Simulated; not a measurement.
# Vibrations at H_i in YOF (P4/nmm)

Aim: the vibrational modes that H_i brings to YOF (P4/nmm) at charge +1. Model: a cell of 48 host atoms with 1 H put in, relaxed beforehand.

Main program and level: unnamed code; plane-wave PAW DFT, LDA; finite-displacement force constants among the atoms nearest to a defect, the others at rest.

### Step 1. Starting point

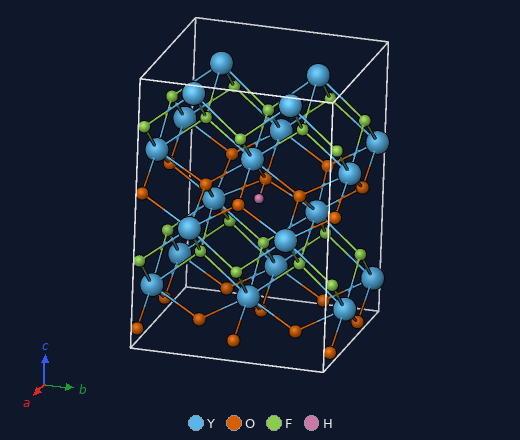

The starting structure, seen slightly off an axis (yttrium blue, oxygen orange, fluorine green, hydrogen pink). Some periodic images of atoms are drawn too.

The cell holds 49 atoms: 16 Y, 16 O, 16 F and 1 H. Cell: a = 7.541 Å, b = 7.541 Å, c = 10.711 Å, α = 90.0°, β = 90.0°, γ = 90.0°. It derives from YOF (space group P4/nmm). Nearest the centre at fractional (0.612, 0.500, 0.703): H49 at 0.14 Å, O45 at 0.88 Å, Y43 at 2.14 Å, O46 at 2.14 Å, O34 at 2.14 Å, F48 at 2.30 Å, Y44 at 2.31 Å, Y32 at 2.32 Å. The cell carries charge +1.

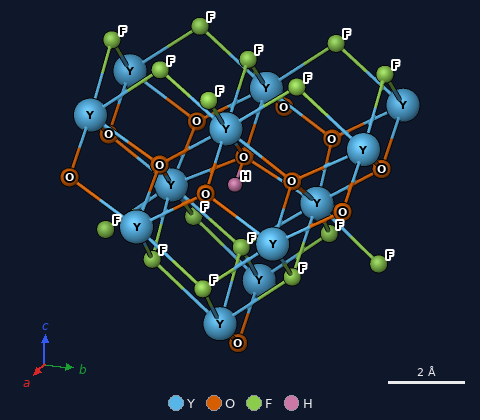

The atoms within 5 Å of the centre.

As a file:

```xyz
49
Lattice="7.5415 0.0000 0.0000 0.0000 7.5415 0.0000 0.0000 0.0000 10.7107" Properties=species:S:1:pos:R:3 pbc="T T T"
Y     1.8704   -0.0007    3.8086
Y     0.0118    1.8785    1.5588
O    -0.0007   -0.0007    2.6797
O     1.8926    1.8796    2.6873
F     1.8906    1.8896    0.0006
F     0.0102   -0.0018   -0.0023
Y     1.8587   -0.0014    9.2094
Y    -0.0272    1.8888    6.8914
O    -0.0207   -0.0011    8.0423
O     1.8995    1.9000    8.0424
F     1.8710    1.8969    5.3660
F     0.0198   -0.0004    5.3718
Y     1.8932    3.7698    3.8167
Y     0.0116    5.6615    1.5590
O     0.0107    3.7699    2.6842
O     1.8926    5.6603    2.6876
F     1.8913    5.6490    0.0008
F     0.0509    3.7696    0.0016
Y     1.8673    3.7695    9.2042
Y    -0.0270    5.6504    6.8914
O     0.0097    3.7695    8.0793
O     1.8996    5.6388    8.0425
F     1.8706    5.6430    5.3663
F    -0.0460    3.7697    5.3885
Y     5.6713   -0.0007    3.8097
Y     3.7721    1.8747    1.5452
O     3.7763   -0.0007    2.6866
O     5.6606    1.8894    2.6793
F     5.6942    1.8825    0.0053
F     3.7819   -0.0008   -0.0112
Y     5.6495   -0.0013    9.1860
Y     3.7085    1.7586    6.8253
O     3.7576   -0.0014    8.0319
O     5.6067    1.9388    8.0338
F     5.6365    1.8349    5.3684
F     3.7207   -0.0013    5.3532
Y     5.6529    3.7698    3.8139
Y     3.7721    5.6652    1.5455
O     3.7664    3.7700    2.6577
O     5.6607    5.6506    2.6797
F     5.6935    5.6567    0.0058
F     3.7931    3.7691   -0.0727
Y     5.7720    3.7698    9.3246
Y     3.7090    5.7795    6.8253
O     3.8204    3.7696    7.9157
O     5.6071    5.6007    8.0348
F     5.6371    5.7050    5.3691
F     3.8115    3.7702    5.3667
H     4.6519    3.7673    7.3925
```

The cell's shortest repeat is 7.5 Å.

### Step 2. Vibrational modes, charge +1

Displacing only the atoms next to the defect is far cheaper than the whole cell and serves for modes that stay there; each atom costs up to six self-consistent solves.

The 8 atoms nearest to the defect's light atom are displaced in turn, the others stay at rest.

The input, phon.qp1/input.yaml:

```yaml
crystal:
  lattice:
    - [7.54145302, 0.0, 0.0]
    - [0.0, 7.54145302, 0.0]
    - [0.0, 0.0, 10.71065542]
  atoms:
    - { symbol: "Y", position: [0.24801720136, -9.559381e-05, 0.35558653542] }
    - { symbol: "Y", position: [0.00156433451, 0.24909031992, 0.14554106717] }
    - { symbol: O, position: [-9.265023e-05, -8.624299e-05, 0.25018740354] }
    - { symbol: O, position: [0.2509659127, 0.24923747868, 0.25090031134] }
    - { symbol: F, position: [0.25069363673, 0.25056734261, 5.923384e-05] }
    - { symbol: F, position: [0.0013460557, -0.0002394661, -0.00021278388] }
    - { symbol: "Y", position: [0.24646997362, -0.00018727553, 0.85983408267] }
    - { symbol: "Y", position: [-0.00361055508, 0.25045065194, 0.64341248746] }
    - { symbol: O, position: [-0.00274945154, -0.00014365749, 0.75086885352] }
    - { symbol: O, position: [0.2518747537, 0.25194229923, 0.75087437702] }
    - { symbol: F, position: [0.2480967585, 0.25153400504, 0.50099921769] }
    - { symbol: F, position: [0.00262378177, -5.836354e-05, 0.50153661659] }
    - { symbol: "Y", position: [0.2510365617, 0.49988296976, 0.35635049268] }
    - { symbol: "Y", position: [0.00153579762, 0.75071364547, 0.14555695628] }
    - { symbol: O, position: [0.00141612943, 0.49988676626, 0.25061438429] }
    - { symbol: O, position: [0.25095488137, 0.75055878804, 0.25092620903] }
    - { symbol: F, position: [0.25078718587, 0.74905884158, 7.404183e-05] }
    - { symbol: F, position: [0.00675419563, 0.4998543977, 0.00014527673] }
    - { symbol: "Y", position: [0.24760893092, 0.49983199631, 0.85935050344] }
    - { symbol: "Y", position: [-0.00357892773, 0.74924628184, 0.64341533429] }
    - { symbol: O, position: [0.00128831038, 0.49983514587, 0.75432468683] }
    - { symbol: O, position: [0.25189046851, 0.74770453093, 0.7508871098] }
    - { symbol: F, position: [0.24804312561, 0.74826715901, 0.50102626971] }
    - { symbol: F, position: [-0.00610172159, 0.4998651402, 0.50310004734] }
    - { symbol: "Y", position: [0.75201597469, -8.887169e-05, 0.35569677522] }
    - { symbol: "Y", position: [0.50018541714, 0.24858985059, 0.14427065873] }
    - { symbol: O, position: [0.50073326558, -9.568131e-05, 0.25083159454] }
    - { symbol: O, position: [0.75060059256, 0.25053362618, 0.25014826573] }
    - { symbol: F, position: [0.7550587511, 0.24962453725, 0.0004906185] }
    - { symbol: F, position: [0.50147888142, -0.00011051527, -0.00104346487] }
    - { symbol: "Y", position: [0.7491290005, -0.00016606561, 0.85765315388] }
    - { symbol: "Y", position: [0.49175171819, 0.23318766003, 0.63724103627] }
    - { symbol: O, position: [0.49826275137, -0.00018321985, 0.74989955349] }
    - { symbol: O, position: [0.74344628994, 0.25709014845, 0.75007739809] }
    - { symbol: F, position: [0.74740215251, 0.24330661203, 0.50122422252] }
    - { symbol: F, position: [0.49336965736, -0.00017637188, 0.49980535095] }
    - { symbol: "Y", position: [0.74957561912, 0.49988180036, 0.35608338957] }
    - { symbol: "Y", position: [0.50018469267, 0.75121354065, 0.14429932125] }
    - { symbol: O, position: [0.49942318702, 0.49990183544, 0.2481394678] }
    - { symbol: O, position: [0.75060980154, 0.74927812015, 0.25019260222] }
    - { symbol: F, position: [0.75495436472, 0.75007679684, 0.00053701791] }
    - { symbol: F, position: [0.50296623486, 0.49978138152, -0.00679072669] }
    - { symbol: "Y", position: [0.76537057617, 0.49987332546, 0.87059103932] }
    - { symbol: "Y", position: [0.4918127451, 0.76636999787, 0.63724280639] }
    - { symbol: O, position: [0.5065869935, 0.49984429625, 0.73904553787] }
    - { symbol: O, position: [0.74350966886, 0.74265695796, 0.75016669471] }
    - { symbol: F, position: [0.74748767739, 0.75648645176, 0.50128534839] }
    - { symbol: F, position: [0.50540547229, 0.49993104904, 0.50106200946] }
    - { symbol: H, position: [0.61684501403, 0.49953950964, 0.69020354251] }
  host:
    repeats: [2, 2, 2]
    atoms:
      - { symbol: "Y", position: [0.5, 0.0, 0.71316734] }
      - { symbol: "Y", position: [0.0, 0.5, 0.28683266] }
      - { symbol: O, position: [0.0, 0.0, 0.5] }
      - { symbol: O, position: [0.5, 0.5, 0.5] }
      - { symbol: F, position: [0.5, 0.5, 0.0] }
      - { symbol: F, position: [0.0, 0.0, 0.0] }
total_charge: 1
basis:
  ecutwfc: 420
  xc_grid: 2
hamiltonian:
  xc: lda
kpoints:
  mp_grid: { grid: [1, 1, 1] }
scf:
  occupations: { method: fermi_dirac, width: 0.01 }
  max_iter: 60
output: {}
checkpoint:
  read: "../qp1.relax_smeared.run"
  write: "../phon.qp1.run"
  compress: false
  write_wavefunctions: false
  write_every: 100000
phonons:
  supercell: [1, 1, 1]
  displaced_sites: [31, 33, 42, 43, 44, 45, 47, 48]
```

Command:

```bash
$ dft run input.yaml --threads 4 --pin off --max-ram 7536MiB --backend cpu --events-out ev --progress --plain --runs-dir out
```

Numbers of over 12 decimals in the logs are rounded to 6 here.

Output:

```text
[... repeated set-up lines and file paths are left out, and long positions are rounded to six places ...]
Engine: dft, aarch64-unknown-linux-gnu
Pseudopotentials: kind: paw
Pseudopotential: Y, paw, valence charge 11, recommended cutoff 420 eV (normal), Y.paw
Pseudopotential: O, paw, valence charge 6, recommended cutoff 420 eV (normal), O.paw
Pseudopotential: F, paw, valence charge 7, recommended cutoff 420 eV (normal), F.paw
Pseudopotential: H, paw, valence charge 1, recommended cutoff 420 eV (normal), H.paw
Functional definition: SPW92
  exchange = slater_x
  correlation = pw_c
Crystal: 49 atoms, lattice volume = 609.153 Å³
Basis set: ecut = 420 eV, 11907 PW (Γ), exchange–correlation on 108×108×144 points (8 copies of the dense FFT grid, shifted against one another)
Bands: 241, of which v1, the nominal top of the filled ones, is band 192 counted from 1 (191 counted from 0)
Symmetry: 1 space group operations
k-points: 1
Non-local potential: Y, projectors of the file, l = 0: 3, l = 1: 2, l = 2: 2, l = 3: 1
Non-local potential: O, projectors of the file, l = 0: 2, l = 1: 2, l = 2: 1
Non-local potential: F, projectors of the file, l = 0: 2, l = 1: 2, l = 2: 1
Non-local potential: H, projectors of the file, l = 0: 2, l = 1: 1
PAW form: soft (Blöchl's): semilocal exchange-correlation on the pseudo side does not see the compensation charge
PAW frozen core: Y, regenerated for the run's functional, and the local potential with it (the file was generated under x = pbe(κ = 0.804, μ = 0.219515), c = pbe(β = 0.066725))
PAW frozen core: O, regenerated for the run's functional, and the local potential with it (the file was generated under x = pbe(κ = 0.804, μ = 0.219515), c = pbe(β = 0.066725))
PAW frozen core: F, regenerated for the run's functional, and the local potential with it (the file was generated under x = pbe(κ = 0.804, μ = 0.219515), c = pbe(β = 0.066725))
PAW one-centre angular grid: Y, 590 points (default); XC on 64 Gauss nodes
PAW one-centre angular grid: O, 110 points (default); XC on 64 Gauss nodes
PAW one-centre angular grid: F, 110 points (default); XC on 64 Gauss nodes
PAW one-centre angular grid: H, 110 points (default); XC on 64 Gauss nodes
Initial density: read from a saved state, or passed on in memory by an earlier SCF of this step, an earlier step, the calling program or the single point that the run made first
Initial wavefunctions: those read from a saved state, or passed on in memory by an earlier step or the calling program
Functional: x = slater, c = lda
iter 1 solved again at ethr=4.60e-12 eV; its pass at ethr=3.10e-3 eV (dr2=1.77e-8 eV) is discarded
SCF iter   1: F=—  HF=-81643.717674 eV  |F-HF|=—  |Δ(HF+E_count)|=         —  Δρ=1.85e-6  dr2=1.77e-8  ethr=4.60e-12  ⟨swp⟩=3.0  Hψ=677  notcnv=0
preconditioner: auto → Resta (q_TF=auto, 2.526 Å⁻¹)  ε∞=3.8  [insulator: Δε(μ)=4.763 eV  Ē_g=16.966 eV  σ=0.010 eV  W_gap=1.00  n_scr=156 (ndim 8)  ℏωp=28.2 eV  f_vac=0.056  D(μ)=0.00/eV (n_scr^D=0)  ε∞_Penn≈3.8]
SCF iter   2: F=—  HF=-81643.717674 eV  |F-HF|=—  |Δ(HF+E_count)|=   2.84e-9  Δρ=7.10e-7  dr2=3.41e-9  ethr=4.60e-12  ⟨swp⟩=2.0  Hψ=397  notcnv=0
SCF iter   3: F=—  HF=-81643.717674 eV  |F-HF|=—  |Δ(HF+E_count)|=  1.46e-10  Δρ=3.95e-7  dr2=1.30e-9  ethr=1.00e-12  ⟨swp⟩=2.0  Hψ=345  notcnv=0
SCF iter   4: F=—  HF=-81643.717674 eV  |F-HF|=—  |Δ(HF+E_count)|=  1.31e-10  Δρ=3.05e-7  dr2=4.68e-10  ethr=1.00e-12  ⟨swp⟩=2.0  Hψ=349  notcnv=0
SCF iter   5: F=-81643.717674 eV  HF=-81643.717674 eV  |F-HF|=2.91e-11  |Δ(HF+E_count)|=  7.28e-11  Δρ=5.65e-8  dr2=1.70e-11  ethr=1.00e-12  ⟨swp⟩=4.0  Hψ=899  notcnv=0
SCF 1 converged in 5 iterations: F = -81643.717674 eV  dr2 = 1.70e-11
[...]
SCF 2 converged in 9 iterations: F = -81643.717631 eV  dr2 = 1.06e-12
[...]
SCF 3 converged in 4 iterations: F = -81643.717631 eV  dr2 = 2.92e-12
[...]
SCF 4 converged in 9 iterations: F = -81643.717619 eV  dr2 = 2.63e-12
[...]
SCF 5 converged in 4 iterations: F = -81643.717611 eV  dr2 = 2.39e-12
[...]
SCF 6 converged in 9 iterations: F = -81643.717616 eV  dr2 = 2.71e-12
[...]
SCF 7 converged in 4 iterations: F = -81643.717628 eV  dr2 = 3.47e-12
[...]
SCF 8 converged in 9 iterations: F = -81643.717638 eV  dr2 = 1.04e-12
[...]
SCF 9 converged in 4 iterations: F = -81643.717624 eV  dr2 = 2.93e-12
[...]
SCF 10 converged in 9 iterations: F = -81643.717614 eV  dr2 = 2.93e-12
[...]
SCF 11 converged in 4 iterations: F = -81643.717616 eV  dr2 = 2.28e-12
[...]
SCF 12 converged in 9 iterations: F = -81643.717621 eV  dr2 = 2.78e-12
[...]
SCF 13 converged in 4 iterations: F = -81643.717623 eV  dr2 = 3.46e-12
[...]
SCF 14 converged in 8 iterations: F = -81643.717662 eV  dr2 = 4.08e-12
[...]
SCF 45 converged in 4 iterations: F = -81643.717612 eV  dr2 = 2.21e-12
[...]
SCF 46 converged in 9 iterations: F = -81643.717635 eV  dr2 = 2.80e-12
[...]
SCF 47 converged in 4 iterations: F = -81643.717635 eV  dr2 = 2.32e-12
[...]
SCF 48 converged in 9 iterations: F = -81643.717626 eV  dr2 = 1.79e-12
[...]
SCF 49 converged in 4 iterations: F = -81643.717611 eV  dr2 = 3.16e-12
SCF converged after 5 iterations
Free energy (F): -81643.717674 eV
Harris-Foulkes:  -81643.717674 eV  (|F-HF|=2.91e-11)
Internal energy: -81643.717674 eV  (E = F + TS)
E sigma→0 (E₀):  -81643.717674 eV
Fermi energy:    11.056819 eV
--- Per-component energies (eV) ---
  E_band       = -1588.180155
  E_kinetic    = 11042.879135
  E_local      = -21684.739418  (includes V_loc(G=0)·N_el)
  E_nonlocal   = 2870.454361
  E_hartree    = 7552.103526
  E_xc         = -5203.699823
  E_vxc        = -6347.354184  (∫ρ·V_xc dr)
  E_paw        = -48950.545310  (= ΣΔE_a)
  E_vpaw       = -2573.699606  (= ΣTr[D̂ρ^β])
  E_aug_tail   = 0.072326  (compensation charges beyond the density's cutoff)
  E_ewald      = -27278.878614
  E_core_change = 8.636144  (= ΣΔE_core)
  E_smearing   = -0.000000  (= −TS)
  E_closure    = 0.000000  (closes the sum)
  E_deformation_potential = 18.955813  (in the stress; not in F)
  Σ components = -81643.717674   (vs F -81643.717674, Δ=0.00e0)
--- Forces (eV/Å), atoms counted from 1 ---
  atom   1  Y     -0.00067794    -0.00065378    -0.00165435
  atom   2  Y     -0.00010722    -0.00085339     0.00184316
  [... 18 atoms left out ...]
  atom  21  O     -0.00287147     0.00076513    -0.00098520
  [... 10 atoms left out ...]
  atom  32  Y     -0.00016171     0.00168996    -0.00228836
  [... 1 atom left out ...]
  atom  34  O     -0.00108122     0.00023039     0.00151438
  [... 8 atoms left out ...]
  atom  43  Y      0.00663056     0.00000153     0.00306281
  atom  44  Y      0.00274984    -0.00030771    -0.00043955
  atom  45  O      0.00113937    -0.00027314    -0.00603011
  atom  46  O     -0.00190422    -0.00112185    -0.00154569
  atom  47  F     -0.00008320     0.00221630    -0.00070528
  atom  48  F      0.00059058    -0.00047764    -0.00091466
  atom  49  H     -0.00051523     0.00129981     0.00651504
  max |Σ_I F_I| component: 3.14e-6 eV/Å
--- Band table (eV) ---
  k-point 0: bands = ["-31.2135", "-31.1719", "-31.0507", "-31.0155", [... 233 left out ...] "16.3757", "16.3845", "16.4872", "16.8373"]
--- Phonons: 48 displaced members + reference (amplitude 0.0025 Å, Σ member SCF iterations 314) ---
  symmetry images taken by strict's conditions (phonons.symmetry_images: auto; settled by no image being taken that strict refuses)
  force constants formed among 8 of 49 sites (Y 31, O 33, Y 42, Y 43, O 44, O 45, F 47, H 48); the other 41 at rest. The modes move the named sites alone.
  the frequencies, the zero-point energy and the sums are of the block with the acoustic sum rule laid on its rows. Row sums over every site: 4.1e-4 eV/Å² at the most
  transpose residual: 4.5e-4 eV/Å²
  largest component of a force at the reference: 6.6e-3 eV/Å on a named site, 5.1e-3 eV/Å on a site at rest
  frequencies among the named sites at Γ of the cell (cm⁻¹): 129.14 163.37 168.74 178.92 195.19 198.38 209.62 213.44 236.82 241.63 256.99 281.53 317.99 328.99 380.63 391.70 433.63 436.09 484.44 511.95 514.59 810.05 989.80 3463.05
  unstable modes among the named sites: 0
  frequencies as built, with no sum rule (cm⁻¹): 129.14 163.37 168.74 178.92 195.18 198.38 209.61 213.44 236.82 241.62 256.99 281.53 317.99 328.99 380.63 391.70 433.62 436.08 484.44 511.95 514.59 810.04 989.76 3463.05
  zero-point energy: 0.715183 eV/cell   skipped modes (ω ≤ 0): 0
  not written: the harmonic force-constant file, the file of eigenvectors (these modes' are written with the force constants), the density of states and the dispersion, which are of every site
```

Elapsed: 2.7 min, on 4 threads of Arm Neoverse V2, shared host; peak memory 0.8 GiB; 9.8 min of CPU time.

In the SCF lines HF is the Harris–Foulkes energy and dr2 the Hartree energy of the density residual, in eV; the loop may stop once dr2 is under the threshold and the program's other checks hold. Hψ counts applications of the Hamiltonian.

Frequencies (cm⁻¹): 129, 163, 169, 179, 195, 198, 210, 213, 237, 242, 257, 282, 318, 329, 381, 392, 434, 436, 484, 512, 515, 810, 990, 3463.

The highest modes, neighbours within 0.3 cm⁻¹ together, with the atoms that hold the largest share of the mass-weighted motion:

```
mode (cm⁻¹)  modes  mostly on  share
       3463      1        H49   0.94
        990      1        H49   0.98
        810      1        H49   0.93
        515      1  3 O atoms   0.97
        512      1  3 O atoms   0.97
        484      1  2 O atoms   0.96
        436      1  3 O atoms   0.91
        434      1  3 O atoms   0.99
        392      1  3 O atoms   0.97
        381      1  3 O atoms   0.60
        329      1  3 O atoms   0.88
        318      1  3 O atoms   0.86
```

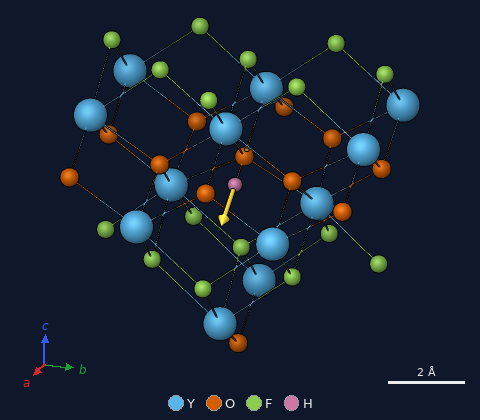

Displacements in the mode at 3463 cm⁻¹; arrows are exaggerated.

The same force constants with one atom's mass changed (harmonic; one of equivalent atoms and modes; a selection: the three modes with most weight on each atom were tried, and rows pass where the shift fits the atom's share). 0.113 u is the muon, whose zero-point motion makes the harmonic value poor.

```
atom  mass (u)  new mass (u)  mode (cm⁻¹)  with the new mass (cm⁻¹)  old over new
 H49     1.008         0.113         3463                     10047         0.345
 H49     1.008         0.113          990                      2921         0.339
 H49     1.008         0.113          810                      2347         0.345
 H49     1.008         2.014         3463                      2523         1.372
 H49     1.008         2.014          990                       709         1.395
 H49     1.008         2.014          810                       597         1.357
 H49     1.008         3.016         3463                      2121         1.633
 H49     1.008         3.016          990                       589         1.679
 O45    15.999        17.999          515                       501         1.028
 O34    15.999        17.999          484                       473         1.024
 O34    15.999        17.999          434                       419         1.034
 O34    15.999        17.999          392                       384         1.021
 O45    15.999        17.999          381                       371         1.025
 O45    15.999        17.999          318                       306         1.040
```

### Step 3. Results

* atoms displaced: 8
* highest modes: 3463, 990, 810, 515 cm⁻¹
* highest mode lies on: H49, share 0.94

The highest mode among the displaced atoms lies at 3463 cm⁻¹, with a share of 0.94 on H49. More than 3 % above the host's highest zone-centre mode (618 cm⁻¹, from a linear-response run of the host's unit cell, which may be at another functional or a lower cutoff, so it is good to some per cent) lie 3463 cm⁻¹ (H49), 990 cm⁻¹ (H49), 810 cm⁻¹ (H49). A mode above the host's spectrum can't spread into the crystal, and holding atoms can only lower the highest mode, so that one is local unless the host has higher modes off the zone centre. In the relaxed cell the nearest neighbours of H49 are O45 at 0.98 Å, O34 at 2.16 Å and O46 at 2.16 Å. Deuterium moves the 3463 cm⁻¹ mode to 2523 cm⁻¹, a ratio of 1.372 against √2 = 1.414 for a hydrogen on a fixed wall. These values are harmonic: anharmonicity lowers a free stretch of hydrogen by some per cent, and for hydrogen in a short hydrogen bond or a bridge it is much larger. Limits: harmonic modes at zero temperature, the far atoms held, one cell of 49 atoms sampled at the zone centre, and LDA's own bond lengths, which move frequencies by a few per cent.

[Logs are printed without paths, hosts, clocks, repeated set-up lines and the standing remarks that a program may print on its own settings, such as how far it seeks lower states.]

[Hosts, paths, dates, database ids (printed as entryN), source tags and the programs' standing remarks are cut or masked in the printed files.]

[For some hosts the program warned that the k-mesh of the response run may be too coarse for force constants and the static dielectric constant; such warnings are not shown here.]
